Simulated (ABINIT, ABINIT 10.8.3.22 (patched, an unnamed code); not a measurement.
# MgO (Fm-3m): changed settings of a GW run in ABINIT

A base run on MgO (Fm-3m), then changed inputs.

Calculated with ABINIT 10.8.3.22 (patched build); PBE and many-body steps on it, plane waves.

**1. The structure**

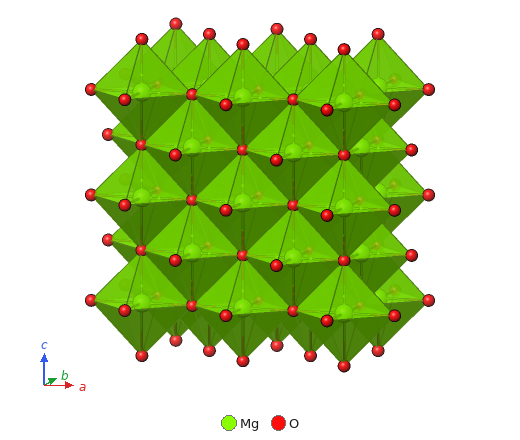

The starting structure, seen slightly off an axis (magnesium green, oxygen red). 2×1×2 cells are drawn. This picture shows the conventional cell, with its axes. Some periodic images of atoms are drawn too.

Coordinates:

```cif
data_structure
_symmetry_space_group_name_H-M 'Fm-3m'
_symmetry_Int_Tables_number 225
_cell_length_a 4.1940
_cell_length_b 4.1940
_cell_length_c 4.1940
_cell_angle_alpha 90.000
_cell_angle_beta 90.000
_cell_angle_gamma 90.000
_cell_volume 73.77
loop_
_atom_site_label
_atom_site_type_symbol
_atom_site_symmetry_multiplicity
_atom_site_Wyckoff_symbol
_atom_site_fract_x
_atom_site_fract_y
_atom_site_fract_z
_atom_site_occupancy
Mg1 Mg 4 a 0.00000 0.00000 0.00000 1
O1 O 4 b 0.50000 0.00000 0.00000 1
```

The cell and positions are those that the Materials Project relaxed with its own functionals (PBE, PBE+U or r2SCAN), kept fixed.

**2. Screening, 4×4×4 mesh, 30 bands, screening to 141.5 eV**

This step: ABINIT 10.8.3.22 (patched build); RPA screening on PBE, plane waves, norm-conserving pseudopotentials.

The RPA dielectric matrix is built and inverted for each q.

Contents of run.abi:

```
acell 3*1.0 Angstrom
rprim 
  -0.000000000000 2.097001392700 2.097001392700
  2.097001392700 -0.000000000000 2.097001392700
  2.097001392700 2.097001392700 -0.000000000000
ntypat 2
znucl 12 8
natom 2
typat 1 2
xred 
  0.000000000000 0.000000000000 0.000000000000
  0.500000000000 0.500000000000 0.500000000000
pp_dirpath "pseudos"
pseudos "Mg.upf, O.upf"
ecut 38
ngkpt 4 4 4
nshiftk 1
shiftk 0 0 0
kptopt 1
chksymbreak 0
istwfk *1
occopt 1
irdwfk 1
optdriver 3
nband 30
ecuteps 5.2
inclvkb 2
awtr 1
symchi 1
indata_prefix "in"
outdata_prefix "out"
tmpdata_prefix "tmp"
```

On the command line:

```sh
$ abinit run.abi > log
```

The program printed:

```text
.Version 10.8.3.22 of ABINIT. v10.8.2 released Aug 2026.

 Symmetries : space group Fm -3 m (#225); Bravais cF (face-center cubic)
[... echo of the input left out ...]
== DATASET  1 ==================================================================
-   mpi_nproc: 1, omp_nthreads: -1 (-1 if OMP is not activated)

--- !DatasetInfo
iteration_state: {dtset: 1, }
dimensions: {natom: 2, nkpt: 8, mband: 30, nsppol: 1, nspinor: 1, nspden: 1, mpw: 1411, }
cutoff_energies: {ecut:  38.0, pawecutdg:  -1.0, }
electrons: {nelect:   1.60000000E+01, charge:   0.00000000E+00, occopt:   1.00000000E+00, tsmear:   1.00000000E-02, }

 SCREENING: Calculation of the susceptibility and dielectric matrices

 Based on a program developped by R.W. Godby, V. Olevano, G. Onida, and L. Reining.
 Incorporated in ABINIT by V. Olevano, G.-M. Rignanese, and M. Torrent.
.Using double precision arithmetic ; gwpc =  8

[... cell and pseudopotentials left out ...]
--------------------------------------------------------------------------------

 ==== K-mesh for the wavefunctions ====
 Number of points in the irreducible wedge :     8
[... list of points left out ...]
 Together with 48 symmetry operations and time-reversal symmetry
 yields    64 points in the full Brillouin Zone.

 ==== Q-mesh for the screening function ====
 Number of points in the irreducible wedge :     8
[... list of points left out ...]
 Together with 48 symmetry operations and time-reversal symmetry
 yields    64 points in the full Brillouin Zone.

 setmesh: FFT mesh size selected  =    24x   24x   24
          total number of points  =        13824

 vcoul_init : cutoff-mode = AUXILIARY_FUNCTION
 q-points for optical limit:   1
     1)      0.000010    0.000020    0.000030

- screening: taking advantage of time-reversal symmetry
- Maximum band index for partially occupied states nbvw = 8
- Remaining bands to be divided among processors   nbcw = 22
- Number of bands treated by each node ~22

 Number of electrons calculated from density =   16.0000; Expected =   16.0000
 average of density, n =  0.128557
 r_s =    1.2291
 omega_plasma =   34.5863 [eV]

 calculating chi0 at frequencies [eV] :
  1    0.000000E+00    0.000000E+00
  2    0.000000E+00    3.458631E+01

--------------------------------------------------------------------------------
  q-point number  1        q = ( 0.000000, 0.000000, 0.000000) [r.l.u.]
--------------------------------------------------------------------------------
[... chi0 elements left out ...]
 For q-point:  0.000010 0.000020 0.000030
  dielectric constant =   3.1841
  dielectric constant without local fields =   3.3875

  Average fulfillment of the sum rule on Im[epsilon] for q-point    1 :     32.12  [%]
[... wings left out ...]
  q-point number  2        q = ( 0.250000, 0.000000, 0.000000) [r.l.u.]
--------------------------------------------------------------------------------
[... chi0 elements left out ...]
  Average fulfillment of the sum rule on Im[epsilon] for q-point    2 :     50.68  [%]

 [... 6 further q-points ...]
```

It took 7 s on 1 MPI rank of Arm Neoverse V1, shared host; peak memory 0.12 GiB.

Numbers from this step:

```
ε∞ with local fields, on this mesh, along the program's q direction : 3.184
the same without local fields                                       : 3.388
plasma frequency                                                    : 34.59 eV
plane waves in the screening matrix                                 : 65
```

Local fields lower ε∞ by 6 %. On a Γ-centred mesh this coarse the value itself is usually too large, while a short band sum pulls it down.

**3. Base**

The self-energy is evaluated for the states that the input lists, and the levels follow from it, in one-shot runs by the linearised quasiparticle equation.

This step: G0W0 on PBE, plane waves, norm-conserving pseudopotentials.

Changes to run.abi since step 2:

```diff
@@ -23,8 +23,15 @@
 irdwfk 1
-optdriver 3
+optdriver 4
 nband 30
+gwcalctyp 0
+ecutsigx 38
+symsigma 1
+nkptgw 1
+kptgw 
+  0.0000000000 0.0000000000 0.0000000000
+bdgw 
+  6 12
 ecuteps 5.2
-inclvkb 2
-awtr 1
-symchi 1
+irdscr 1
+ppmodel 1
 indata_prefix "in"
```

On the command line:

```sh
$ abinit run.abi > log
```

The program printed:

```text
.Version 10.8.3.22 of ABINIT. v10.8.2 released Aug 2026.

 Symmetries : space group Fm -3 m (#225); Bravais cF (face-center cubic)
[... echo of the input left out ...]
== DATASET  1 ==================================================================
-   mpi_nproc: 1, omp_nthreads: -1 (-1 if OMP is not activated)

--- !DatasetInfo
iteration_state: {dtset: 1, }
dimensions: {natom: 2, nkpt: 8, mband: 30, nsppol: 1, nspinor: 1, nspden: 1, mpw: 1411, }
cutoff_energies: {ecut:  38.0, pawecutdg:  -1.0, }
electrons: {nelect:   1.60000000E+01, charge:   0.00000000E+00, occopt:   1.00000000E+00, tsmear:   1.00000000E-02, }

 SIGMA: Calculation of the GW corrections

 Based on a program developped by R.W. Godby, V. Olevano, G. Onida, and L. Reining.
 Incorporated in ABINIT by V. Olevano, G.-M. Rignanese, and M. Torrent.
.Using double precision arithmetic ; gwpc =  8

[... cell and pseudopotentials left out ...]
--------------------------------------------------------------------------------

 ==== K-mesh for the wavefunctions ====
 Number of points in the irreducible wedge :     8
[... list of points left out ...]
 Together with 48 symmetry operations and time-reversal symmetry
 yields    64 points in the full Brillouin Zone.

 ==== Q-mesh for screening function ====
 Number of points in the irreducible wedge :     8
[... list of points left out ...]
 Together with 48 symmetry operations and time-reversal symmetry
 yields    64 points in the full Brillouin Zone.

 vcoul_init : cutoff-mode = AUXILIARY_FUNCTION
 q-points for optical limit:   1
     1)      0.000010    0.000020    0.000030
 setmesh: FFT mesh size selected  =    32x   32x   32
          total number of points  =        32768

 Number of electrons calculated from density =   16.0000; Expected =   16.0000
 average of density, n =  0.128557
 r_s =    1.2291
 omega_plasma =   34.5863 [eV]

 === KS Band Gaps ===
  >>>> For spin  1
   Minimum direct gap =   4.8948 [eV], located at k-point      :   0.0000  0.0000  0.0000
   Fundamental gap    =   4.8948 [eV], Top of valence bands at :   0.0000  0.0000  0.0000
                                       Bottom of conduction at :   0.0000  0.0000  0.0000
 SIGMA fundamental parameters:
 PLASMON POLE MODEL  1
 number of plane-waves for SigmaX                 1411
 number of plane-waves for SigmaC and W             65
 number of plane-waves for wavefunctions          1411
 number of bands                                    30
 number of independent spin polarizations            1
 number of spinorial components                      1
 number of k-points in IBZ                           8
 number of q-points in IBZ                           8
 number of symmetry operations                      48
 number of k-points in BZ                           64
 number of q-points in BZ                           64
 number of frequencies for dSigma/dE                 9
 frequency step for dSigma/dE [eV]                0.25
 number of omega for Sigma on real axis              0
 max omega for Sigma on real axis  [eV]           0.00
 zcut for avoiding poles [eV]                     0.10

 EPSILON^-1 parameters (SCR file):
 dimension of the eps^-1 matrix on file             65
 dimension of the eps^-1 matrix used                65
 number of plane-waves for wavefunctions          1411
 number of bands                                    30
 number of q-points in IBZ                           8
 number of frequencies                               2
 number of real frequencies                          1
 number of imag frequencies                          1

 matrix elements of self-energy operator (all in [eV])

 Perturbative Calculation

--- !SelfEnergy_ee
iteration_state: {dtset: 1, }
kpoint     : [   0.000,    0.000,    0.000, ]
spin       : 1
KS_gap     :    4.895
QP_gap     :    7.003
Delta_QP_KS:    2.108
data: !SigmaeeData |
     Band     E0 <VxcDFT>   SigX SigC(E0)      Z dSigC/dE  Sig(E)    E-E0       E
        6   4.841 -20.158 -25.612   4.441   0.810  -0.234 -20.979  -0.822   4.019
        7   4.841 -20.158 -25.612   4.441   0.810  -0.234 -20.979  -0.822   4.019
        8   4.841 -20.158 -25.612   4.441   0.810  -0.234 -20.979  -0.822   4.019
        9   9.736 -13.556  -8.781  -3.274   0.856  -0.168 -12.270   1.286  11.022
       10  20.877  -9.636  -3.703  -4.153   0.860  -0.162  -8.105   1.532  22.409
       11  20.877  -9.636  -3.703  -4.153   0.860  -0.162  -8.105   1.532  22.409
       12  20.877  -9.636  -3.703  -4.153   0.860  -0.162  -8.105   1.532  22.409

== END DATASET(S) ==============================================================
================================================================================

 -outvars: echo values of variables after computation  --------
           etotal      0.0000000000E+00
            nband          30
             nkpt           8
          spgroup         225
 [... the other variables as echoed above ...]

 Calculation completed.
```

Wall time 2.4 s (1 MPI rank); peak memory 0.12 GiB.

This step gave:

```
G0W0 gap on the points computed              : 7.003 eV
starting gap on the mesh                     : 4.895 eV
k of the valence top                         : 0, 0, 0
k of the conduction bottom                   : 0, 0, 0
Z at the valence top                         : 0.81
Z at the conduction bottom                   : 0.856
least direct G0W0 gap on the computed points : 7.003 eV
```

The gap on the mesh goes from 4.89 eV to 7.00 eV, a correction of +2.11 eV.

**4. No symmetry in the self-energy**

Changes to run.abi since step 3:

```diff
@@ -27,3 +27,3 @@
 ecutsigx 38
-symsigma 1
+symsigma 0
 nkptgw 1
```

On the command line:

```sh
$ abinit run.abi > log
```

The program printed:

```text
.Version 10.8.3.22 of ABINIT. v10.8.2 released Aug 2026.

 Symmetries : space group Fm -3 m (#225); Bravais cF (face-center cubic)
[... echo of the input left out ...]
== DATASET  1 ==================================================================
-   mpi_nproc: 1, omp_nthreads: -1 (-1 if OMP is not activated)

--- !DatasetInfo
iteration_state: {dtset: 1, }
dimensions: {natom: 2, nkpt: 8, mband: 30, nsppol: 1, nspinor: 1, nspden: 1, mpw: 1411, }
cutoff_energies: {ecut:  38.0, pawecutdg:  -1.0, }
electrons: {nelect:   1.60000000E+01, charge:   0.00000000E+00, occopt:   1.00000000E+00, tsmear:   1.00000000E-02, }

 SIGMA: Calculation of the GW corrections

 Based on a program developped by R.W. Godby, V. Olevano, G. Onida, and L. Reining.
 Incorporated in ABINIT by V. Olevano, G.-M. Rignanese, and M. Torrent.
.Using double precision arithmetic ; gwpc =  8

[... cell and pseudopotentials left out ...]
--------------------------------------------------------------------------------

 ==== K-mesh for the wavefunctions ====
 Number of points in the irreducible wedge :     8
[... list of points left out ...]
 Together with 48 symmetry operations and time-reversal symmetry
 yields    64 points in the full Brillouin Zone.

 ==== Q-mesh for screening function ====
 Number of points in the irreducible wedge :     8
[... list of points left out ...]
 Together with 48 symmetry operations and time-reversal symmetry
 yields    64 points in the full Brillouin Zone.

 vcoul_init : cutoff-mode = AUXILIARY_FUNCTION
 q-points for optical limit:   1
     1)      0.000010    0.000020    0.000030
 setmesh: FFT mesh size selected  =    32x   32x   32
          total number of points  =        32768

 Number of electrons calculated from density =   16.0000; Expected =   16.0000
[...]
number of q-points in BZ                           64
 number of frequencies for dSigma/dE                 9
 frequency step for dSigma/dE [eV]                0.25
 number of omega for Sigma on real axis              0
 max omega for Sigma on real axis  [eV]           0.00
 zcut for avoiding poles [eV]                     0.10

 EPSILON^-1 parameters (SCR file):
 dimension of the eps^-1 matrix on file             65
 dimension of the eps^-1 matrix used                65
 number of plane-waves for wavefunctions          1411
 number of bands                                    30
 number of q-points in IBZ                           8
 number of frequencies                               2
 number of real frequencies                          1
 number of imag frequencies                          1

 matrix elements of self-energy operator (all in [eV])

 Perturbative Calculation

--- !SelfEnergy_ee
iteration_state: {dtset: 1, }
kpoint     : [   0.000,    0.000,    0.000, ]
spin       : 1
KS_gap     :    4.895
QP_gap     :    7.003
Delta_QP_KS:    2.108
data: !SigmaeeData |
     Band     E0 <VxcDFT>   SigX SigC(E0)      Z dSigC/dE  Sig(E)    E-E0       E
        6   4.841 -20.158 -25.612   4.439   0.810  -0.234 -20.980  -0.823   4.018
        7   4.841 -20.158 -25.612   4.442   0.810  -0.234 -20.978  -0.821   4.020
        8   4.841 -20.158 -25.612   4.440   0.810  -0.234 -20.979  -0.822   4.019
        9   9.736 -13.556  -8.781  -3.274   0.856  -0.168 -12.270   1.286  11.022
       10  20.877  -9.636  -3.703  -4.154   0.860  -0.162  -8.105   1.531  22.408
       11  20.877  -9.636  -3.703  -4.152   0.861  -0.161  -8.102   1.534  22.411
       12  20.877  -9.636  -3.703  -4.154   0.860  -0.163  -8.106   1.531  22.407

== END DATASET(S) ==============================================================
================================================================================

 -outvars: echo values of variables after computation  --------
           etotal      0.0000000000E+00
            nband          30
             nkpt           8
          spgroup         225
 [... the other variables as echoed above ...]

 Calculation completed.
```

Wall time 7.3 s (1 MPI rank); peak memory 0.12 GiB.

Numbers from this step:

| Item | Value |
| --- | --- |
| G0W0 gap on the points computed | 7.002 eV |
| starting gap on the mesh | 4.895 eV |
| k of the valence top | 0, 0, 0 |
| k of the conduction bottom | 0, 0, 0 |
| Z at the valence top | 0.81 |
| Z at the conduction bottom | 0.856 |
| least direct G0W0 gap on the computed points | 7.002 eV |

Against G0W0 in ABINIT (4×4×4 mesh, 30 bands, screening to 141.5 eV, Godby-Needs plasmon pole), the gap moves by −0.001 eV.

**5. Another k mesh than the file's**

Changes to run.abi since step 4:

```diff
@@ -15,3 +15,3 @@
 ecut 38
-ngkpt 4 4 4
+ngkpt 5 5 5
 nshiftk 1
@@ -27,3 +27,3 @@
 ecutsigx 38
-symsigma 0
+symsigma 1
 nkptgw 1
```

On the command line:

```sh
$ abinit run.abi > log
```

The program printed:

```text
.Version 10.8.3.22 of ABINIT. v10.8.2 released Aug 2026.

 Symmetries : space group Fm -3 m (#225); Bravais cF (face-center cubic)
================================================================================
 Values of the parameters that define the memory need of the present run
     intxc =       0    ionmov =       0      iscf =       7    lmnmax =       5
     lnmax =       5     mgfft =      32  mpssoang =       3    mqgrid =    3001
     natom =       2  nloc_mem =       1    nspden =       1   nspinor =       1
    nsppol =       1      nsym =      48    n1xccc =    2501    ntypat =       2
    occopt =       1   xclevel =       2
-    mband =          30        mffmem =           1         mkmem =          10
       mpw =        1411          nfft =       32768          nkpt =          10
================================================================================
  Rough estimation (10% accuracy) of disk space for files :
================================================================================

--------------------------------------------------------------------------------
------------- Echo of variables that govern the present computation ------------
--------------------------------------------------------------------------------
 -outvars: echo values of preprocessed input variables --------
            acell      1.8897261259E+00  1.8897261259E+00  1.8897261259E+00 Bohr

             bdgw           6      12
      chksymbreak           0
             ecut      3.80000000E+01 Hartree
          ecuteps      5.20000000E+00 Hartree
         ecutsigx      3.80000000E+01 Hartree
          ecutwfn      3.80000000E+01 Hartree
-          fftalg         112
           irdscr           1
           irdwfk           1

              ixc     -101130
[...]
SIGMA: Calculation of the GW corrections

 Based on a program developped by R.W. Godby, V. Olevano, G. Onida, and L. Reining.
 Incorporated in ABINIT by V. Olevano, G.-M. Rignanese, and M. Torrent.
.Using double precision arithmetic ; gwpc =  8

 Real(R)+Recip(G) space primitive vectors, cartesian coordinates (Bohr,Bohr^-1):
 R(1)=  0.0000000  3.9627583  3.9627583  G(1)= -0.1261747  0.1261747  0.1261747
 R(2)=  3.9627583  0.0000000  3.9627583  G(2)=  0.1261747 -0.1261747  0.1261747
 R(3)=  3.9627583  3.9627583  0.0000000  G(3)=  0.1261747  0.1261747 -0.1261747
 Unit cell volume ucvol=  1.2445798E+02 bohr^3
 Angles (23,13,12)=  6.00000000E+01  6.00000000E+01  6.00000000E+01 degrees

--- Pseudopotential description ------------------------------------------------
- Mg Generated using ONCVPSP code by D. R. Hamann
- 12.00000  10.00000  171031                  znucl, zion, pspdat
12 -101130 1 -1 1510                          pspcod,pspxc,lmax,lloc,mmax
     nproj     2     2     0
  pspatm : epsatm=    9.22893308
         --- l  ekb(1:nproj) -->
[...]
pspatm: atomic psp has been read  and splines computed

- O Generated using ONCVPSP code by D. R. Hamann
-  8.00000   6.00000  171031                  znucl, zion, pspdat
12 -101130 2 -1 936                           pspcod,pspxc,lmax,lloc,mmax
     nproj     2     2     1
  pspatm : epsatm=    6.19545534
         --- l  ekb(1:nproj) -->
             0    6.056735    0.824024
             1   -4.717130   -1.149271
             2   -1.331955
 pspatm: atomic psp has been read  and splines computed

   2.46790215E+02                                ecore*ucvol(ha*bohr**3)
--------------------------------------------------------------------------------

--- !ERROR
message: |
    Cannot continue, basic dimensions/parameters reported in the header do not agree with input file.
    Check consistency between the content of the WFK external file and the input file.

--- from the log ---
Cannot continue, basic dimensions/parameters reported in the header do not agree with input file.
    Check consistency between the content of the WFK external file and the input file.
```

Elapsed: 1.2 s, on 1 MPI rank; peak memory 0.05 GiB.

The run stopped with an error after 1.2 s.

The program's words: Cannot continue, basic dimensions/parameters reported in the header do not agree with input file. Check consistency between the content of the WFK external file and the input file.

The fault put into this input: another k mesh than the file's.

**6. Side by side**

Times are wall times on 1 MPI rank of Arm Neoverse V1, shared host, good to a factor of about two. A run's time includes the screening step that it read.

```
                           run   mesh  bands  screening cutoff (eV)  DFT gap (eV)  gap on the mesh (eV)  direct (eV)  ε∞ used   time
                          base  4×4×4     30                  141.5         4.895                 7.003        7.003     3.18  9.4 s
no symmetry in the self-energy  4×4×4     30                  141.5         4.895                 7.002        7.002     3.18   14 s
```

**7. What came out**

| Quantity | Value |
| --- | --- |
| base | 7.003 eV |
| no symmetry in the self-energy | 7.002 eV |
| known limits | not at the basis limit; coarse k mesh |

What this shows: No symmetry in the self-energy: no change against base (keys changed: symsigma). Bands and cutoff are finite, so the gap is not at the basis limit. The miss can reach some tenths of an eV and take either sign; the mesh is an error of its own. In the G0W0 runs levels were corrected at 1 k point alone, so a gap called «on the mesh» is the least over those, and an edge elsewhere would be missed. The 4×4×4 mesh is coarse for this cell, which bears on the long-range parts of exchange and screening.

[Paths, hosts, dates, memory and timing lines, banners, echoed tables and standing remarks are left out of the program output.]

[Logs are printed without paths, hosts, clocks, repeated set-up lines and the standing remarks that a program may print on its own settings, such as how far it seeks lower states.]

[Runs of the session that timed out or met a known fault of the program may be left out.]

[Hosts, paths, dates, database ids (printed as entryN), source tags and the programs' standing remarks are cut or masked in the printed files.]

[G0W0 gaps are taken among the corrected bands and points alone; a level outside them can change the order at an edge.]

[Where the unnamed code stands beside ABINIT at settings called matched, ABINIT's density can come from a denser mesh and the files from another edition; pairs whose starting gaps differed by over 0.03 eV were left out, so agreement reads better than it is.]
